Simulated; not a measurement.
# BO (quartet): correlated methods under varied settings at distance B1–O2 = 1.674 Å

Aim: run BO (quartet) at one geometry under a spread of methods and options, and see what each costs and gives.

The runs use an electronic-structure code, Gaussian basis; the settings change from run to run.

21 further runs of the same task are left out: 15 that didn't finish, 6 set aside as unsound or not needed.

### 1 The system

The geometry derives from a PBE0/def2-TZVP stationary point (not a proven minimum). One bond is set to the value named and the two fragments are kept rigid.

2 atoms, charge 0, spin multiplicity 4.

Atoms are counted from 1 here; the program's logs count them from 0.

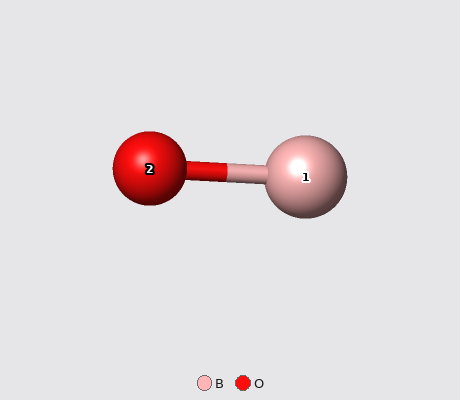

The structure; boron pink, oxygen red; atoms are numbered from 1 in the order of the file.

### 2 CASSCF(5,5)/6-31G

Contents of in.yaml:

```yaml
crystal:
  periodic: [false, false, false]
  atoms:
    - {symbol: B, position_ang: [0.000000, 0.000000, 0.000000]}
    - {symbol: O, position_ang: [0.000000, 0.000000, 1.674000]}
basis:
  gaussian: {orbitals: 6-31G}
magnetization: {spin_polarized: false, initial_magnetization: 3}
correlation: {active_space: {window: {electrons: 5, orbitals: 5}, states: [{multiplicity: 4, weights: [0.5, 1, 0.5]}]}}
accuracy: high
output: {forces: true}
```

The run is started by

```
$ dft run in.yaml --threads 1 --pin off --events-out ev --progress --plain --max-ram 2393MiB
```

The program printed:

```text
Functional definition: HF
  name "HF"
  cite "Fock, Z. Phys. 61, 126 (1930) doi:10.1007/BF01340294"
  parent pbe
  exchange = exact_x
  correlation = 0
357 factors; integrals over basis functions are off by at most 2.7e-9 eV
mean field evaluation 1: about -2701.1111 eV, gradient 8.8e0 eV
mean field evaluation 2: about -2701.1141 eV, gradient 8.8e0 eV
mean field evaluation 4: about -2702.0969 eV, gradient 3.2e0 eV
mean field evaluation 8: about -2702.2332 eV, gradient 5.0e-1 eV
mean field evaluation 16: about -2702.2367 eV, gradient 2.2e-8 eV
mean field evaluation 32: about -2702.5038 eV, gradient 3.2e-8 eV
mean field evaluation 64: about -2700.2006 eV, gradient 8.0e-9 eV
mean field evaluation 96: about -2700.2006 eV, gradient 7.9e-9 eV
mean field evaluation 128: about -2702.2367 eV, gradient 2.2e-6 eV
mean field evaluation 160: about -2702.2165 eV, gradient 2.1e0 eV
mean field evaluation 192: about -2702.4829 eV, gradient 2.5e-1 eV
mean field -2702.50382538 eV, -99.3151837598 hartree, gradient 3.2e-8 eV, S^2 3.750000; 12 other end points of the search recorded, 0 dependent functions left out
reference -2702.50382538 eV, -99.3151837598 hartree; 8, 5 occupied and 10, 13 virtual orbitals, 357 factors
state -2702.66267711 eV, -99.3210214531 hartree
state -2702.35647058 eV, -99.3097685708 hartree
state -2702.35647058 eV, -99.3097685708 hartree
an earlier search ended where averaged states of different weights were degenerate, so these states were given the mean of their weights and the orbitals were optimised with it
the calculation of the forces begins
Total energy: -2702.43302221 eV, -99.3125817914 hartree
Atom 0 at     0.000000     0.000000     0.000000 Å, force     0.000000     0.000000     4.167104 eV/Å
Atom 1 at     0.000000     0.000000     1.674000 Å, force    -0.000000    -0.000000    -4.167104 eV/Å
Dipole moment:    -0.000000    -0.000000    -0.487250 e Å
```

It took 0.45 s on 1 thread of Arm Neoverse V2, shared host.

From the report: 25 determinants; active occupations (of the averaged states) 1.50, 1.50, 1.00, 0.50, 0.50.

### 3 MRCISD+Q(relaxed)(5,7)/def2-SVP

Contents of in.yaml:

```yaml
crystal:
  periodic: [false, false, false]
  atoms:
    - {symbol: B, position_ang: [0.000000, 0.000000, 0.000000]}
    - {symbol: O, position_ang: [0.000000, 0.000000, 1.674000]}
basis:
  gaussian: {orbitals: def2-SVP}
magnetization: {spin_polarized: false, initial_magnetization: 3}
correlation: {method: fic_mrcisd_q_relaxed, electrons: outside_noble_gas, active_space: {window: {electrons: 5, orbitals: 7}, states: [{multiplicity: 4, weights: [0.5, 1, 1, 1]}, {multiplicity: 6, weights: [1]}], root: 3}}
```

Launched as before.

The program printed:

```text
Functional definition: HF
  name "HF"
  cite "Fock, Z. Phys. 61, 126 (1930) doi:10.1007/BF01340294"
  parent pbe
  exchange = exact_x
  correlation = 0
459 factors; integrals over basis functions are off by at most 9.5e-8 eV
mean field evaluation 1: about -2699.0521 eV, gradient 9.9e0 eV
mean field evaluation 2: about -2699.0537 eV, gradient 9.9e0 eV
mean field evaluation 4: about -2700.2898 eV, gradient 3.3e0 eV
mean field evaluation 8: about -2700.4447 eV, gradient 1.5e-1 eV
mean field evaluation 16: about -2700.4915 eV, gradient 4.2e-1 eV
mean field evaluation 32: about -2700.4453 eV, gradient 1.3e-2 eV
mean field evaluation 64: about -2700.4453 eV, gradient 5.5e-6 eV
mean field evaluation 96: about -2700.7221 eV, gradient 1.2e-1 eV
mean field evaluation 128: about -2694.4365 eV, gradient 6.3e0 eV
mean field evaluation 160: about -2700.7222 eV, gradient 2.7e-2 eV
mean field -2700.72234140 eV, -99.2497154311 hartree, gradient 6.7e-6 eV, S^2 3.750000; 12 other end points of the search recorded, 0 dependent functions left out
reference -2700.72234140 eV, -99.2497154311 hartree; 8, 5 occupied and 20, 23 virtual orbitals, 459 factors
state -2701.50566696 eV, -99.2785021146 hartree
state -2701.01071925 eV, -99.2603131216 hartree
state -2701.01071925 eV, -99.2603131216 hartree
state -2700.68773964 eV, -99.2484438397 hartree
contracted CI cycle   1: correlation -0.00000000 eV, -0.0000000000 hartree, residual 2.19e1 eV
contracted CI cycle   2: correlation -4.54007481 eV, -0.1668446719 hartree, residual 3.58e0 eV
contracted CI cycle   3: correlation -4.72427370 eV, -0.1736138561 hartree, residual 1.35e0 eV
contracted CI cycle   4: correlation -4.75405043 eV, -0.1747081310 hartree, residual 6.13e-1 eV
contracted CI cycle   5: correlation -4.76032716 eV, -0.1749387964 hartree, residual 2.92e-1 eV
contracted CI cycle   6: correlation -4.76208227 eV, -0.1750032956 hartree, residual 1.44e-1 eV
contracted CI cycle   7: correlation -4.76241950 eV, -0.1750156885 hartree, residual 5.51e-2 eV
contracted CI cycle   8: correlation -4.76247374 eV, -0.1750176818 hartree, residual 2.25e-2 eV
contracted CI cycle   9: correlation -4.76248172 eV, -0.1750179751 hartree, residual 7.94e-3 eV
contracted CI cycle  10: correlation -4.76248277 eV, -0.1750180138 hartree, residual 2.99e-3 eV
contracted CI cycle  11: correlation -4.76248293 eV, -0.1750180197 hartree, residual 1.21e-3 eV
state -2701.50566696 eV, -99.2785021146 hartree; corrected -2706.64117558 eV, -99.4672285753 hartree
contracted CI cycle   1: correlation -0.00000000 eV, -0.0000000000 hartree, residual 2.20e1 eV
contracted CI cycle   2: correlation -4.54067709 eV, -0.1668668054 hartree, residual 3.59e0 eV
contracted CI cycle   3: correlation -4.72337827 eV, -0.1735809499 hartree, residual 1.39e0 eV
contracted CI cycle   4: correlation -4.75539236 eV, -0.1747574461 hartree, residual 6.46e-1 eV
contracted CI cycle   5: correlation -4.76233719 eV, -0.1750126638 hartree, residual 3.18e-1 eV
contracted CI cycle   6: correlation -4.76433497 eV, -0.1750860808 hartree, residual 1.55e-1 eV
contracted CI cycle   7: correlation -4.76472289 eV, -0.1751003367 hartree, residual 5.88e-2 eV
contracted CI cycle   8: correlation -4.76478252 eV, -0.1751025281 hartree, residual 2.32e-2 eV
contracted CI cycle   9: correlation -4.76479116 eV, -0.1751028455 hartree, residual 8.79e-3 eV
contracted CI cycle  10: correlation -4.76479230 eV, -0.1751028873 hartree, residual 2.97e-3 eV
contracted CI cycle  11: correlation -4.76479244 eV, -0.1751028923 hartree, residual 9.33e-4 eV
contracted CI cycle   1: correlation 0.00000000 eV, 0.0000000000 hartree, residual 2.20e1 eV
contracted CI cycle   2: correlation -4.54067709 eV, -0.1668668054 hartree, residual 3.59e0 eV
contracted CI cycle   3: correlation -4.72398742 eV, -0.1736033357 hartree, residual 1.38e0 eV
contracted CI cycle   4: correlation -4.75570030 eV, -0.1747687623 hartree, residual 6.35e-1 eV
contracted CI cycle   5: correlation -4.76243995 eV, -0.1750164400 hartree, residual 3.11e-1 eV
contracted CI cycle   6: correlation -4.76435458 eV, -0.1750868014 hartree, residual 1.52e-1 eV
contracted CI cycle   7: correlation -4.76472738 eV, -0.1751005016 hartree, residual 5.68e-2 eV
contracted CI cycle   8: correlation -4.76478344 eV, -0.1751025616 hartree, residual 2.22e-2 eV
contracted CI cycle   9: correlation -4.76479132 eV, -0.1751028513 hartree, residual 8.25e-3 eV
contracted CI cycle  10: correlation -4.76479232 eV, -0.1751028880 hartree, residual 2.77e-3 eV
contracted CI cycle  11: correlation -4.76479244 eV, -0.1751028924 hartree, residual 8.67e-4 eV
state -2701.01071925 eV, -99.2603131216 hartree; corrected -2706.16367752 eV, -99.4496808452 hartree
state -2701.01071925 eV, -99.2603131216 hartree; corrected -2706.16367752 eV, -99.4496808452 hartree
contracted CI cycle   1: correlation 0.00000000 eV, 0.0000000000 hartree, residual 2.21e1 eV
contracted CI cycle   2: correlation -4.58568962 eV, -0.1685209853 hartree, residual 3.68e0 eV
contracted CI cycle   3: correlation -4.77924299 eV, -0.1756339405 hartree, residual 1.46e0 eV
contracted CI cycle   4: correlation -4.81390863 eV, -0.1769078790 hartree, residual 6.49e-1 eV
contracted CI cycle   5: correlation -4.82085555 eV, -0.1771631739 hartree, residual 3.22e-1 eV
contracted CI cycle   6: correlation -4.82281241 eV, -0.1772350869 hartree, residual 1.54e-1 eV
contracted CI cycle   7: correlation -4.82322309 eV, -0.1772501793 hartree, residual 6.29e-2 eV
contracted CI cycle   8: correlation -4.82329156 eV, -0.1772526955 hartree, residual 2.51e-2 eV
contracted CI cycle   9: correlation -4.82330102 eV, -0.1772530431 hartree, residual 8.84e-3 eV
contracted CI cycle  10: correlation -4.82330218 eV, -0.1772530858 hartree, residual 3.16e-3 eV
contracted CI cycle  11: correlation -4.82330234 eV, -0.1772530915 hartree, residual 1.10e-3 eV
contracted CI cycle  12: correlation -4.82330236 eV, -0.1772530923 hartree, residual 5.36e-4 eV
state -2700.68773964 eV, -99.2484438397 hartree; corrected -2705.92864022 eV, -99.4410433836 hartree
state -2696.79551121 eV, -99.1054070832 hartree
contracted CI cycle   1: correlation 0.00000000 eV, 0.0000000000 hartree, residual 2.12e1 eV
contracted CI cycle   2: correlation -4.70747137 eV, -0.1729963819 hartree, residual 4.05e0 eV
contracted CI cycle   3: correlation -4.91277630 eV, -0.1805411989 hartree, residual 1.34e0 eV
contracted CI cycle   4: correlation -4.93945056 eV, -0.1815214601 hartree, residual 5.28e-1 eV
contracted CI cycle   5: correlation -4.94403887 eV, -0.1816900771 hartree, residual 1.88e-1 eV
contracted CI cycle   6: correlation -4.94463479 eV, -0.1817119771 hartree, residual 6.79e-2 eV
contracted CI cycle   7: correlation -4.94471888 eV, -0.1817150670 hartree, residual 2.85e-2 eV
contracted CI cycle   8: correlation -4.94473429 eV, -0.1817156337 hartree, residual 1.19e-2 eV
contracted CI cycle   9: correlation -4.94473681 eV, -0.1817157263 hartree, residual 4.90e-3 eV
contracted CI cycle  10: correlation -4.94473721 eV, -0.1817157408 hartree, residual 1.75e-3 eV
contracted CI cycle  11: correlation -4.94473726 eV, -0.1817157425 hartree, residual 6.39e-4 eV
contracted CI cycle  12: correlation -4.94473726 eV, -0.1817157427 hartree, residual 2.89e-4 eV
state -2696.79551121 eV, -99.1054070832 hartree; corrected -2702.15743359 eV, -99.3024540964 hartree
Total energy: -2705.92864022 eV, -99.4410433836 hartree
```

Run time: 5.5 s. Hardware: 1 thread of Arm Neoverse V2, shared host.

From the report: 69 determinants; active occupations (of the averaged states) 1.38, 1.38, 1.00, 0.61, 0.61, 0.01, 0.01.

### 4 MRCISD+Q(7,8)/6-31G

Contents of in.yaml:

```yaml
crystal:
  periodic: [false, false, false]
  atoms:
    - {symbol: B, position_ang: [0.000000, 0.000000, 0.000000]}
    - {symbol: O, position_ang: [0.000000, 0.000000, 1.674000]}
basis:
  gaussian: {orbitals: 6-31G}
magnetization: {spin_polarized: false, initial_magnetization: 3}
correlation: {method: fic_mrcisd_q, electrons: valence, active_space: {window: {electrons: 7, orbitals: 8}, states: [{multiplicity: 4, weights: [1, 1]}], root: 0}}
scf: {lower_state_search: off}
```

Launched as before.

The program printed:

```text
Functional definition: HF
  name "HF"
  cite "Fock, Z. Phys. 61, 126 (1930) doi:10.1007/BF01340294"
  parent pbe
  exchange = exact_x
  correlation = 0
these checks for a lower state are left out or cut short: stability, starts, cluster_reference, orbital_swaps, neighbouring_geometries, increment
344 factors; integrals over basis functions are off by at most 6.9e-8 eV
mean field evaluation 1: about -2701.1111 eV, gradient 8.8e0 eV
mean field evaluation 2: about -2701.1141 eV, gradient 8.8e0 eV
mean field evaluation 4: about -2702.0969 eV, gradient 3.2e0 eV
mean field evaluation 8: about -2702.2332 eV, gradient 5.0e-1 eV
mean field evaluation 16: about -2702.2367 eV, gradient 3.2e-6 eV
mean field -2702.23668138 eV, -99.3053663991 hartree, gradient 3.2e-6 eV, S^2 3.750000; 0 other end points of the search recorded, 0 dependent functions left out
reference -2702.23668138 eV, -99.3053663991 hartree; 8, 5 occupied and 10, 13 virtual orbitals, 344 factors
state -2704.57685900 eV, -99.3913663404 hartree
state -2704.15230145 eV, -99.3757641380 hartree
contracted CI cycle   1: correlation 0.00000000 eV, 0.0000000000 hartree, residual 1.18e1 eV
contracted CI cycle   2: correlation -1.67194864 eV, -0.0614429793 hartree, residual 2.12e0 eV
contracted CI cycle   3: correlation -1.73628453 eV, -0.0638072796 hartree, residual 5.05e-1 eV
contracted CI cycle   4: correlation -1.73991814 eV, -0.0639408124 hartree, residual 1.33e-1 eV
contracted CI cycle   5: correlation -1.74018010 eV, -0.0639504393 hartree, residual 4.04e-2 eV
contracted CI cycle   6: correlation -1.74020502 eV, -0.0639513550 hartree, residual 1.44e-2 eV
contracted CI cycle   7: correlation -1.74020850 eV, -0.0639514830 hartree, residual 4.53e-3 eV
contracted CI cycle   8: correlation -1.74020883 eV, -0.0639514951 hartree, residual 1.41e-3 eV
state -2704.57685900 eV, -99.3913663404 hartree; corrected -2706.36259189 eV, -99.4569908133 hartree
contracted CI cycle   1: correlation 0.00000000 eV, 0.0000000000 hartree, residual 1.14e1 eV
contracted CI cycle   2: correlation -1.54279117 eV, -0.0566965297 hartree, residual 1.98e0 eV
contracted CI cycle   3: correlation -1.59997073 eV, -0.0587978400 hartree, residual 4.57e-1 eV
contracted CI cycle   4: correlation -1.60294232 eV, -0.0589070439 hartree, residual 1.16e-1 eV
contracted CI cycle   5: correlation -1.60313073 eV, -0.0589139675 hartree, residual 3.05e-2 eV
contracted CI cycle   6: correlation -1.60314337 eV, -0.0589144323 hartree, residual 9.25e-3 eV
contracted CI cycle   7: correlation -1.60314454 eV, -0.0589144750 hartree, residual 2.41e-3 eV
contracted CI cycle   8: correlation -1.60314461 eV, -0.0589144779 hartree, residual 5.98e-4 eV
state -2704.15230145 eV, -99.3757641380 hartree; corrected -2705.79323197 eV, -99.4360672224 hartree
Total energy: -2706.36259189 eV, -99.4569908133 hartree
Checks for a lower state left out: stability, starts, cluster_reference, orbital_swaps, neighbouring_geometries, increment
```

Run time: 3 s. Hardware: 1 thread of Arm Neoverse V2, shared host.

From the report: 388 determinants; active occupations (of the averaged states) 1.94, 1.82, 1.14, 1.00, 0.62, 0.42, 0.05, 0.01.

### 5 CASSCF(3,4)/def2-SVP

Contents of in.yaml:

```yaml
crystal:
  periodic: [false, false, false]
  atoms:
    - {symbol: B, position_ang: [0.000000, 0.000000, 0.000000]}
    - {symbol: O, position_ang: [0.000000, 0.000000, 1.674000]}
basis:
  gaussian: {orbitals: def2-SVP}
magnetization: {spin_polarized: false, initial_magnetization: 3}
correlation: {active_space: {window: {electrons: 3, orbitals: 4}}}
output: {forces: true}
```

Same command.

The program printed:

```text
Functional definition: HF
  name "HF"
  cite "Fock, Z. Phys. 61, 126 (1930) doi:10.1007/BF01340294"
  parent pbe
  exchange = exact_x
  correlation = 0
272 factors; integrals over basis functions are off by at most 1.4e-3 eV
mean field evaluation 1: about -2699.0521 eV, gradient 9.9e0 eV
mean field evaluation 2: about -2699.0537 eV, gradient 9.9e0 eV
mean field evaluation 4: about -2700.2897 eV, gradient 3.3e0 eV
mean field evaluation 8: about -2700.4447 eV, gradient 1.5e-1 eV
mean field evaluation 16: about -2700.4914 eV, gradient 4.2e-1 eV
mean field evaluation 32: about -2700.4452 eV, gradient 1.3e-2 eV
mean field evaluation 64: about -2700.4452 eV, gradient 5.5e-6 eV
mean field evaluation 96: about -2700.7220 eV, gradient 1.2e-1 eV
mean field evaluation 128: about -2700.4453 eV, gradient 4.3e-2 eV
mean field evaluation 160: about -2700.7213 eV, gradient 2.9e-1 eV
mean field -2700.72229425 eV, -99.2497136985 hartree, gradient 8.0e-6 eV, S^2 3.750000; 12 other end points of the search recorded, 0 dependent functions left out
reference -2700.72229425 eV, -99.2497136985 hartree; 8, 5 occupied and 20, 23 virtual orbitals, 272 factors
state -2700.72229425 eV, -99.2497136985 hartree
the calculation of the forces begins
Total energy: -2700.72229425 eV, -99.2497136985 hartree
Atom 0 at     0.000000     0.000000     0.000000 Å, force     0.000000     0.000000     5.315068 eV/Å
Atom 1 at     0.000000     0.000000     1.674000 Å, force    -0.000000    -0.000000    -5.315068 eV/Å
Dipole moment:    -0.000000    -0.000000    -0.433126 e Å
```

Run time: 0.6 s. Hardware: 1 thread of Arm Neoverse V2, shared host.

From the report: 4 determinants; active occupations 1.00, 1.00, 1.00, 0.00. With so small a space the active step adds no correlation: the energy is the mean field's.

### 6 CCSD(T)/pcseg-2

Contents of in.yaml:

```yaml
crystal:
  periodic: [false, false, false]
  atoms:
    - {symbol: B, position_ang: [0.000000, 0.000000, 0.000000]}
    - {symbol: O, position_ang: [0.000000, 0.000000, 1.674000]}
basis:
  gaussian: {orbitals: pcseg-2}
magnetization: {spin_polarized: true, initial_magnetization: 3}
hamiltonian: {xc: {name: PBE}}
correlation: {method: ccsd_t, electrons: outside_noble_gas}
scf: {lower_state_search: off}
```

Same command.

The program printed:

```text
Functional definition: PBE
  name "PBE"
  cite "Perdew, Burke & Ernzerhof, Phys. Rev. Lett. 77, 3865 (1996) doi:10.1103/PhysRevLett.77.3865"
  parent pbe
  parameter kappa = 0.804
  parameter beta = 0.06672455060314922
  exchange = pbe_x(kappa = kappa, mu = beta*pi^2/3)
  correlation = pbe_c(beta = beta)
these checks for a lower state are left out or cut short: stability, starts, cluster_reference, orbital_swaps, neighbouring_geometries, increment
366 factors; integrals over basis functions are off by at most 1.2e-3 eV
mean field evaluation 1: about -2711.7462 eV, gradient 1.8e1 eV
mean field evaluation 2: about -2711.7393 eV, gradient 1.8e1 eV
mean field evaluation 4: about -2712.6922 eV, gradient 5.8e0 eV
mean field evaluation 8: about -2712.9722 eV, gradient 3.8e-1 eV
mean field evaluation 16: about -2713.3039 eV, gradient 3.8e-1 eV
mean field -2713.30483167 eV, -99.7121134197 hartree, gradient 3.3e-6 eV, S^2 3.754290; 0 other end points of the search recorded, 0 dependent functions left out
2 core orbitals not correlated: weight in the atoms' cores, before any rotation towards them, 1.000 or more for the frozen orbitals, at most 0.000 for the correlated occupied ones
reference -2703.38690976 eV, -99.3476365122 hartree; 6, 3 occupied and 52, 55 virtual orbitals, 366 factors
second order -6.68573089 eV of doubles, -0.45454020 eV of singles
cycle   1  -6.75280995 eV  change    3.7e-1 eV  update   1.1e-1
cycle   2  -7.01743393 eV  change   -2.6e-1 eV  update   5.5e-2
cycle   3  -7.10170254 eV  change   -8.4e-2 eV  update   1.3e-2
cycle   4  -7.10870438 eV  change   -7.0e-3 eV  update   6.6e-3
cycle   5  -7.11249455 eV  change   -3.8e-3 eV  update   4.2e-3
cycle   6  -7.11470311 eV  change   -2.2e-3 eV  update   2.6e-3
cycle   7  -7.11535095 eV  change   -6.5e-4 eV  update   1.8e-3
cycle   8  -7.11624097 eV  change   -8.9e-4 eV  update   1.1e-3
cycle   9  -7.11607333 eV  change    1.7e-4 eV  update   4.1e-4
cycle  10  -7.11602939 eV  change    4.4e-5 eV  update   1.6e-4
cycle  11  -7.11622363 eV  change   -1.9e-4 eV  update   7.1e-5
cycle  12  -7.11615956 eV  change    6.4e-5 eV  update   3.2e-5
cycle  13  -7.11618346 eV  change   -2.4e-5 eV  update   1.8e-5
cycle  14  -7.11619338 eV  change   -9.9e-6 eV  update   6.1e-6
perturbative correction -0.32567699 eV, -0.0119684085 hartree
Total energy: -2710.82878012 eV, -99.6211202037 hartree
Checks for a lower state left out: stability, starts, cluster_reference, orbital_swaps, neighbouring_geometries, increment
```

Run time: 1.9 s. Hardware: 1 thread of Arm Neoverse V2, shared host.

From the report: ⟨S²⟩ of the determinant 3.754 (pure quartet: 3.75); correlation -7.4419 eV; T1 0.021; largest double amplitude 0.05. The orbitals are Kohn-Sham ones, so correlation energy and T1 don't compare with those on Hartree-Fock orbitals.

(Continued in part 2 of 2.)
